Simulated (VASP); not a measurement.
# Bands of SrTiO₃ along high-symmetry lines, by element

Tausonite (SrTiO₃) in the cubic space group Pm3̄m, a = 3.896 Å. Computed with PBEsol and spin–orbit coupling in VASP (5 × 5 × 5 k-points). The size of the dots shows how much of each state lies on each element, as shares of the weight projected on atoms.

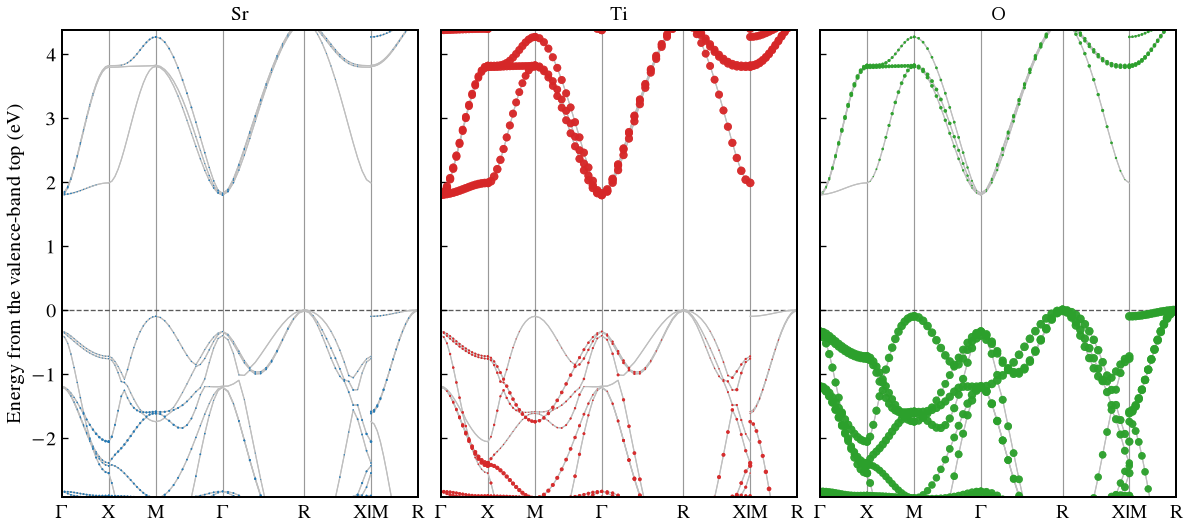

At the valence-band top, at R, nearly all of the weight lies on O. At the conduction-band bottom, at Γ, 97 % of the weight lies on Ti and 3 % on Sr. Along this path the valence-band top lies at R and the conduction-band bottom at Γ. That makes an indirect gap of 1.79 eV. Vertical transitions start at 2.13 eV, at Γ. Gaps from PBEsol tend to fall short of measured ones, often by a third or more.

Measured cost: 2.4 min on 4 MPI ranks of AMD EPYC 7R43 (Zen 3), shared host (VASP, SCF and bands, PBEsol, spin-orbit, SrTiO3, 5 atoms, k-mesh 5×5×5, cutoff 520 eV).
